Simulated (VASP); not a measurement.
Dielectric calculation, with input and output: BaTiO3

- system: BaTiO3 (P4mm, 5 atoms in the cell)
- method: Kohn-Sham DFT of a periodic cell, PBEsol, VASP PAW PBE potentials, recommended, no spin polarisation (VASP 6.6.1)

The structure derives from an entry of the Crystallography Open Database. It belongs to a series of runs on one base structure; here: grid = ENCUT=350 k=5x5x5 EDIFF=1e-08 PREC=Accurate LREAL=False SIGMA=0.01.

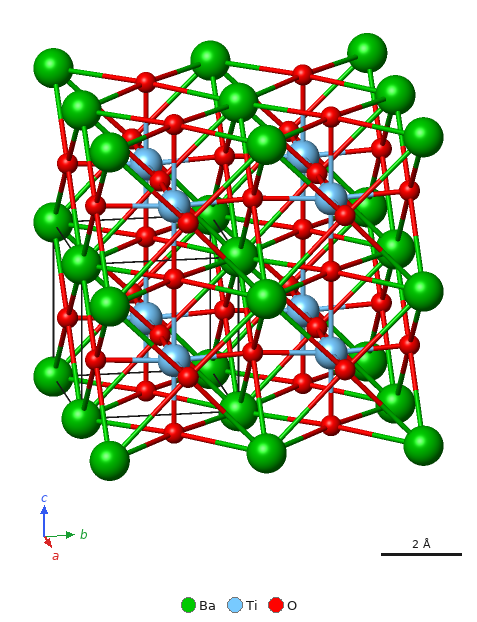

Fig. 1: The structure as given in the input (ball-and-stick view of the cell of the calculation, repeated 2 × 2 × 2, seen slightly off an axis).

## INCAR
```
SYSTEM = BaTiO3
ALGO     = Normal         ! electronic algorithm
EDIFF    = 1E-8           ! SCF threshold, eV
ENCUT    = 350            ! plane-wave cutoff, eV
GGA      = PS             ! functional
ISIF     = 2              ! what is computed and relaxed
ISMEAR   = 0              ! smearing method
LASPH    = .True.         ! aspherical terms in the spheres
LCHARG   = .False.        ! write CHGCAR
LEPSILON = .True.         ! dielectric tensor by DFPT
LREAL    = .False.        ! projectors in reciprocal space
LWAVE    = .False.        ! write WAVECAR
NELM     = 100            ! most SCF steps
PREC     = Accurate       ! precision mode
SIGMA    = 0.01           ! smearing width, eV
```

## KPOINTS
```
k-points
0
Gamma
  5 5 5
  0 0 0
```

## POSCAR
```
BaTiO3
1.0
    3.9998000000      0.0000000000      0.0000000000
    0.0000000000      3.9998000000      0.0000000000
    0.0000000000      0.0000000000      4.0180000000
Ba Ti O
1 1 3
Direct
    0.0000000000      0.0000000000      0.0000000000
    0.5000000000      0.5000000000      0.4900000000
    0.0000000000      0.5000000000      0.5170000000
    0.5000000000      0.0000000000      0.5170000000
    0.5000000000      0.5000000000      0.0190000000
```

Run on 1 thread of Intel Xeon @ 2.90GHz (Ice Lake), 64 GiB of memory available, shared host.

Command:
```bash
cat potpaw_PBE.64/Ba_sv/POTCAR potpaw_PBE.64/Ti_sv/POTCAR potpaw_PBE.64/O/POTCAR > POTCAR
mpirun -np 1 vasp_std > vasp.out
```

## OSZICAR
```
N       E                     dE             d eps       ncg     rms          rms(c)
DAV:   1     0.364241857294E+03    0.36424E+03   -0.17263E+04   864   0.136E+03
DAV:   2    -0.172948931095E+02   -0.38154E+03   -0.37477E+03  1104   0.411E+02
DAV:   3    -0.506648042092E+02   -0.33370E+02   -0.33337E+02  1296   0.122E+02
DAV:   4    -0.519534737933E+02   -0.12887E+01   -0.12883E+01  1184   0.205E+01
DAV:   5    -0.519967023019E+02   -0.43229E-01   -0.43228E-01  1240   0.288E+00    0.223E+01
DAV:   6    -0.422627354941E+02    0.97340E+01   -0.63450E+01  1384   0.731E+01    0.962E+00
DAV:   7    -0.422700481275E+02   -0.73126E-02   -0.96461E+00  1120   0.218E+01    0.635E+00
DAV:   8    -0.421404565509E+02    0.12959E+00   -0.15801E+00  1112   0.121E+01    0.239E+00
DAV:   9    -0.421132590554E+02    0.27197E-01   -0.26946E-01  1120   0.427E+00    0.901E-01
DAV:  10    -0.421145579118E+02   -0.12989E-02   -0.10843E-01  1056   0.208E+00    0.861E-01
[... 304 further cycles ...]
RMM:  17    -0.986701918121E+00   -0.19338E-04    0.80730E-05  1797   0.309E-03    0.449E-04
RMM:  18    -0.986712677001E+00   -0.10759E-04    0.98578E-05  1852   0.227E-03    0.331E-04
RMM:  19    -0.986731506202E+00   -0.18829E-04    0.65291E-05  1778   0.188E-03    0.118E-04
RMM:  20    -0.986725217650E+00    0.62886E-05    0.78115E-05  1713   0.131E-03    0.291E-04
RMM:  21    -0.986725634522E+00   -0.41687E-06    0.50108E-05  1547   0.907E-04    0.386E-04
RMM:  22    -0.986734079655E+00   -0.84451E-05    0.49302E-05  1611   0.800E-04    0.269E-04
RMM:  23    -0.986732115625E+00    0.19640E-05    0.28933E-05  1360   0.572E-04    0.393E-04
RMM:  24    -0.986734028288E+00   -0.19127E-05    0.22205E-05  1136   0.454E-04    0.388E-04
RMM:  25    -0.986735297762E+00   -0.12695E-05    0.13394E-05  1202   0.384E-04    0.377E-04
RMM:  26    -0.986736710049E+00   -0.14123E-05    0.10243E-05  1197   0.341E-04    0.347E-04
```

## Parts of OUTCAR
```
SYSTEM = BaTiO3
   EDIFF = 1E-8
   ENCUT = 350
   GGA = PS
   ISIF = 2
   ISMEAR = 0
   LASPH = .True.
   LEPSILON = .True.
   LREAL = .False.
   NELM = 100
   PREC = Accurate

 Found     18 irreducible k-points:

 Following reciprocal coordinates:
            Coordinates               Weight
  0.000000  0.000000  0.000000      1.000000
  0.200000  0.000000  0.000000      4.000000
  0.400000  0.000000  0.000000      4.000000
  0.200000  0.200000  0.000000      4.000000
  0.400000  0.200000  0.000000      8.000000
  0.400000  0.400000  0.000000      4.000000
   k-points           NKPTS =     18   k-points in BZ     NKDIM =     18   number of bands    NBANDS=     24
   number of dos      NEDOS =    301   number of ions     NIONS =      5
   total plane-waves  NPLWV =  16128
   dimension x,y,z NGX =    24 NGY =   24 NGZ =   28
   dimension x,y,z NGXF=    48 NGYF=   48 NGZF=   56
   ions per type =               1   1   3
   NGX,Y,Z   is equivalent  to a cutoff of   9.98,  9.98, 11.59 a.u.
   NGXF,Y,Z  is equivalent  to a cutoff of  19.95, 19.95, 23.17 a.u.
 SYSTEM =  BaTiO3
   PREC   = accura    normal or accurate (medium, high low for compatibility)
   ISTART =      0    job   : 0-new  1-cont  2-samecut
   ICHARG =      2    charge: 1-file 2-atom 10-const
   ISPIN  =      1    spin polarized calculation?
   LNONCOLLINEAR =      F non collinear calculations
   LSORBIT =      F    spin-orbit coupling
   LASPH  =      T    aspherical Exc in radial PAW
   ENCUT  =  350.0 eV  25.72 Ry    5.07 a.u.   6.10  6.10  6.13*2*pi/ulx,y,z
   NELM   =    100;   NELMIN=  2; NELMDL= -5     # of ELM steps
   EDIFF  = 0.1E-07   stopping-criterion for ELM
   LREAL  =      F    real-space projection
   EDIFFG = 0.1E-06   stopping-criterion for IOM
   NSW    =      0    number of steps for IOM
   IBRION =     -1    ionic relax: 0-MD 1-quasi-New 2-CG
   NFREE  =      0    steps in history (QN), initial steepest desc. (CG)
   ISIF   =      2    stress and relaxation
   ISYM   =      2    0-nonsym 1-usesym 2-fastsym
   POTIM  = 0.5000    time-step for ionic-motion
   TEBEG  =    0.0;   TEEND  =   0.0 temperature during run
   PSTRESS=    0.0 pullay stress
   NELECT =      40.0000    total number of electrons
   NUPDOWN=      -1.0000    fix difference up-down
   EMIN   =  10.00;   EMAX   =-10.00  energy-range for DOS
   EFERMI =   0.00;   METHOD = LEGACY
   ISMEAR =     0;   SIGMA  =   0.01  broadening in eV -4-tet -1-fermi 0-gaus
   EFERMI_NEDOS =   21; number of points for ismear=-14 and -15
   IALGO  =     38    algorithm
   IMIX   =      4    mixing-type and parameters
     AMIX     =   0.40;   BMIX     =  1.00
     AMIX_MAG =   1.60;   BMIX_MAG =  1.00
  volume/ion in A,a.u.               =      12.86        86.76
  Fermi-wavevector in a.u.,A,eV,Ry     =   1.397653  2.641181 26.578078  1.953434
  Thomas-Fermi vector in A             =   2.520888
   LORBIT       =      0    0 simple, 1 ext, 2 COOP (PROOUT), +10 PAW based schemes
   GGA     = PS    functional components
   LHFCALC =     F    Hartree Fock is set to
   AEXX    =    0.0000 exact exchange contribution
   IVDW    =     0    specifies the selected vdW correction
   LEPSILON=     T    determine dielectric tensor
   LRPA    =     F    only Hartree local field effects (RPA)
 non-spin polarized calculation
 Gauss-broadening in eV      SIGMA  =   0.01
  energy-cutoff  :      350.00
  volume of cell :       64.28
 maximum number of plane-waves:       966
   NGX = 13   NGY = 13   NGZ = 13

--------------------------------------- Ionic step        1  -------------------------------------------

 number of electron      39.9999975 magnetization

 E-fermi :   3.6905     XC(G=0): -11.4989     alpha+bet :-14.5047

 val. band max:        3.5245812984   @ k =   0.4000   0.4000   0.4000
 cond. band min:       5.4177436657   @ k =   0.0000   0.0000   0.0000
 fundamental gap:      1.8931623673
 Fermi energy:         3.6904908959

 k-point     1 :       0.0000    0.0000    0.0000
  band No.  band energies     occupation
      1     -52.6333      2.00000
      2     -29.0052      2.00000
      3     -28.9754      2.00000
      4     -28.9754      2.00000
      5     -21.0987      2.00000
      6     -13.1789      2.00000
      7     -12.5189      2.00000
      8     -12.4616      2.00000
      9      -6.2791      2.00000
     10      -6.2791      2.00000
     11      -6.2769      2.00000
     12       1.3261      2.00000
     13       1.3360      2.00000
     14       1.3360      2.00000
     15       2.4419      2.00000
     16       2.4419      2.00000
     17       2.5376      2.00000
     18       3.3636      2.00000
     19       3.3747      2.00000
     20       3.3747      2.00000
     21       5.4177      0.00000
     22       5.6379      0.00000
     23       5.6379      0.00000
     24       7.6786      0.00000

 k-point     2 :       0.2000    0.0000    0.0000
  band No.  band energies     occupation
      1     -52.6332      2.00000
      2     -29.0045      2.00000
      3     -28.9942      2.00000
      4     -28.9747      2.00000
      5     -21.0569      2.00000
      6     -13.2207      2.00000
      7     -12.4979      2.00000
      8     -12.4228      2.00000
      9      -6.2200      2.00000
     10      -6.2197      2.00000
     11      -6.1331      2.00000
     12       0.7221      2.00000
     13       1.2085      2.00000
     14       1.2088      2.00000
     15       2.0135      2.00000
     16       2.1075      2.00000
     17       2.2384      2.00000
     18       2.6585      2.00000
     19       3.0910      2.00000
     20       3.1905      2.00000
     21       5.6790      0.00000
     22       6.1272      0.00000
     23       6.1600      0.00000
     24       7.7488      0.00000

 k-point     3 :       0.4000    0.0000    0.0000
  band No.  band energies     occupation
      1     -52.6324      2.00000
      2     -29.0242      2.00000
      3     -29.0033      2.00000
      4     -28.9735      2.00000
      5     -20.9876      2.00000
      6     -13.3841      2.00000
      7     -12.4736      2.00000
      8     -12.2209      2.00000
      9      -6.1221      2.00000
     10      -6.1193      2.00000
     11      -5.9005      2.00000
     12      -0.1870      2.00000
     13       0.8844      2.00000
     14       0.9095      2.00000
     15       1.5680      2.00000
     16       1.7729      2.00000
     17       1.8504      2.00000
     18       1.9824      2.00000
     19       2.7798      2.00000
     20       2.8860      2.00000
     21       5.7640      0.00000
     22       7.0363      0.00000
     23       7.0600      0.00000
     24       7.7425      0.00000

 k-point     4 :       0.2000    0.2000    0.0000
  band No.  band energies     occupation
      1     -52.6327      2.00000
      2     -29.0038      2.00000
      3     -28.9934      2.00000
      4     -28.9929      2.00000
      5     -21.0201      2.00000
      6     -13.1827      2.00000
      7     -12.4506      2.00000
      8     -12.4468      2.00000
      9      -6.2934      2.00000
     10      -6.1600      2.00000
     11      -6.0090      2.00000
     12       0.4247      2.00000
     13       0.8633      2.00000
     14       1.1644      2.00000
     15       1.3924      2.00000
     16       1.7810      2.00000
     17       2.0915      2.00000
     18       2.5456      2.00000
     19       2.9738      2.00000
     20       3.1443      2.00000
     21       6.0899      0.00000
     22       6.2710      0.00000
     23       6.4392      0.00000
     24       8.1660      0.00000

 k-point     5 :       0.4000    0.2000    0.0000
  band No.  band energies     occupation
      1     -52.6321      2.00000
      2     -29.0231      2.00000
      3     -29.0025      2.00000
      4     -28.9918      2.00000
      5     -20.9592      2.00000
      6     -13.2292      2.00000
      7     -12.4418      2.00000
      8     -12.2949      2.00000
      9      -6.2302      2.00000
     10      -6.0577      2.00000
     11      -6.0032      2.00000
     12      -0.2756      2.00000
     13       0.5332      2.00000
     14       0.6935      2.00000
     15       0.9315      2.00000
     16       1.4834      2.00000
     17       1.9648      2.00000
     18       2.3275      2.00000
     19       2.6942      2.00000
     20       3.0044      2.00000
     21       6.2267      0.00000
     22       7.0633      0.00000
     23       7.1234      0.00000
     24       8.2327      0.00000

 k-point     6 :       0.4000    0.4000    0.0000
  band No.  band energies     occupation
      1     -52.6315      2.00000
      2     -29.0213      2.00000
      3     -29.0210      2.00000
      4     -29.0013      2.00000
      5     -20.9125      2.00000
      6     -12.9726      2.00000
      7     -12.4224      2.00000
      8     -12.3759      2.00000
      9      -6.3226      2.00000
     10      -6.2299      2.00000
     11      -5.9348      2.00000
     12      -0.5087      2.00000
     13      -0.2048      2.00000
     14      -0.0270      2.00000
     15       0.9522      2.00000
     16       1.0326      2.00000
     17       2.0132      2.00000
     18       2.4713      2.00000
     19       2.6685      2.00000
     20       3.4797      2.00000
     21       7.0430      0.00000
     22       7.1072      0.00000
     23       7.4568      0.00000
     24       8.4014      0.00000

 [... further k-points ...]

  FORCE on cell =-STRESS in cart. coord.  units (eV):
  Direction    XX          YY          ZZ          XY          YZ          ZX
  --------------------------------------------------------------------------------------
  -------------------------------------------------------------------------------------
  Total       -6.6891922     -6.6891922     -6.2739891      0.0000000      0.0000000      0.0000000
  in kB     -166.7238664   -166.7238664   -156.3751933      0.0000000      0.0000000      0.0000000
  external PRESSURE =    -163.2743087 kB  Pullay stress =       0.0000000 kB

 VOLUME and BASIS-vectors are now :
 -----------------------------------------------------------------------------
  energy-cutoff  :      350.00
  volume of cell :       64.28
      direct lattice vectors                 reciprocal lattice vectors
     3.999800000  0.000000000  0.000000000     0.250012501  0.000000000  0.000000000
     0.000000000  3.999800000  0.000000000     0.000000000  0.250012501  0.000000000
     0.000000000  0.000000000  4.018000000     0.000000000  0.000000000  0.248880040

 POSITION                                       TOTAL-FORCE (eV/Angst)
 -----------------------------------------------------------------------------------
      0.00000      0.00000      0.00000        -0.000000     -0.000000      0.050875
      1.99990      1.99990      1.96882         0.000000      0.000000     -0.175927
      0.00000      1.99990      2.07731        -0.000000     -0.000000     -0.114181
      1.99990      0.00000      2.07731        -0.000000     -0.000000     -0.114181
      1.99990      1.99990      0.07634        -0.000000      0.000000      0.353416
 -----------------------------------------------------------------------------------
    total drift:                                0.000000     -0.000000      0.000118

  FREE ENERGIE OF THE ION-ELECTRON SYSTEM (eV)
  ---------------------------------------------------
  free  energy   TOTEN  =       -42.1041768318 eV

  energy  without entropy=      -42.1041768318  energy(sigma->0) =      -42.10417683

 HEAD OF MICROSCOPIC STATIC DIELECTRIC TENSOR (INDEPENDENT PARTICLE, excluding Hartree and local field effects)
 ------------------------------------------------------
           6.850718     0.000000     0.000000
           0.000000     6.850718     0.000000
           0.000000     0.000000     6.669771
 ------------------------------------------------------

 Free energy of the ion-electron system (eV)
  ---------------------------------------------------
  ---------------------------------------------------
  free energy    TOTEN  =        -1.05599150 eV

  energy without entropy =       -1.05599150

------------------------ aborting loop because EDIFF is reached ----------------------------------------

--------------------------------------- Ionic step        2  -------------------------------------------

------------------------ aborting loop because EDIFF is reached ----------------------------------------

--------------------------------------- Ionic step        3  -------------------------------------------

 Free energy of the ion-electron system (eV)
  ---------------------------------------------------
  ---------------------------------------------------
  free energy    TOTEN  =        -0.98673671 eV

  energy without entropy =       -0.98673671

------------------------ aborting loop because EDIFF is reached ----------------------------------------

 PIEZOELECTRIC TENSOR FIELD DIRECTION 3  (e Angst)
 -----------------------------------------------------------------------------
    -0.49107  0.00000  0.00000           (  0.07085  0.00000  0.00000)
     0.00000 -0.49107 -0.00000           (  0.00000  0.07085  0.00000)
     0.00000 -0.00000 -0.26762           (  0.00000  0.00000 -0.68205)

 PIEZOELECTRIC TENSOR FIELD DIRECTION 3  (C/m^2)
 -----------------------------------------------------------------------------
    -0.12240  0.00000  0.00000
     0.00000 -0.12240 -0.00000
     0.00000 -0.00000 -0.06670

 MACROSCOPIC STATIC DIELECTRIC TENSOR (including local field effects in DFT)
 ------------------------------------------------------
           6.660014     0.000000     0.000000
          -0.000000     6.660014     0.000000
           0.000000     0.000000     6.271939
 ------------------------------------------------------

 PIEZOELECTRIC TENSOR (including local field effects)  for field in x, y, z        (e  Angst)
          XX          YY          ZZ          XY          YZ          ZX
  --------------------------------------------------------------------------------
  x     0.00000     0.00000     0.00000     0.00000     0.00000    -0.24886
  y     0.00000     0.00000     0.00000     0.00000    -0.24887     0.00000
  z    -0.49107    -0.49107    -0.26762     0.00000     0.00000     0.00000

 PIEZOELECTRIC TENSOR (including local field effects)  for field in x, y, z        (C/m^2)
          XX          YY          ZZ          XY          YZ          ZX
  --------------------------------------------------------------------------------
  x     0.00000     0.00000     0.00000     0.00000     0.00000    -0.06203
  y     0.00000     0.00000     0.00000     0.00000    -0.06203     0.00000
  z    -0.12240    -0.12240    -0.06670     0.00000     0.00000     0.00000

 BORN EFFECTIVE CHARGES (including local field effects) (in |e|, cummulative output)
 ---------------------------------------------------------------------------------
 ion    1
    1     2.72248     0.00000     0.00000
    2     0.00000     2.72248     0.00000
    3     0.00000     0.00000     2.77154
 ion    2
    1     7.25835     0.00000     0.00000
    2     0.00000     7.25835    -0.00000
    3     0.00000     0.00000     6.51727
 ion    3
    1    -5.77033     0.00000     0.00000
    2     0.00000    -2.16477     0.00000
    3     0.00000     0.00000    -2.01263
 ion    4
    1    -2.16477     0.00000     0.00000
    2     0.00000    -5.77033     0.00000
    3     0.00000     0.00000    -2.01263
 ion    5
    1    -2.04573     0.00000     0.00000
    2     0.00000    -2.04573     0.00000
    3     0.00000     0.00000    -5.26354
```

## CONTCAR
```
BaTiO3
   1.00000000000000
     3.9998000000000000    0.0000000000000000    0.0000000000000000
     0.0000000000000000    3.9998000000000000    0.0000000000000000
     0.0000000000000000    0.0000000000000000    4.0179999999999998
  Ba              Ti              O
     1     1     3
Direct
     0.0000000000000000    0.0000000000000000    0.0000000000000000
     0.5000000000000000    0.5000000000000000    0.4900000000000020
     0.0000000000000000    0.5000000000000000    0.5170000000000030
     0.5000000000000000    0.0000000000000000    0.5170000000000030
     0.5000000000000000    0.5000000000000000    0.0189999999999984

  0.00000000E+00  0.00000000E+00  0.00000000E+00
  0.00000000E+00  0.00000000E+00  0.00000000E+00
  0.00000000E+00  0.00000000E+00  0.00000000E+00
  0.00000000E+00  0.00000000E+00  0.00000000E+00
  0.00000000E+00  0.00000000E+00  0.00000000E+00
```

## Results in brief

| quantity | value |
| --- | --- |
| outcome | converged |
| space group (tolerance 0.01 Å) | P4mm (99) |
| electrons treated | 40 |
| Fermi energy of the self-consistent step | 3.690 eV |
| gap on the k-point mesh | 1.89 eV |
| ε∞ (xx, yy, zz) | 6.66, 6.66, 6.27 |
| wall time | 8.5 min |
| peak memory | 0.22 GiB |

Settings chosen away from the usual ones: grid = ENCUT=350 k=5x5x5 EDIFF=1e-08 PREC=Accurate LREAL=False SIGMA=0.01. The settings depart from the standard set-up of this series, which can bear on the numbers.
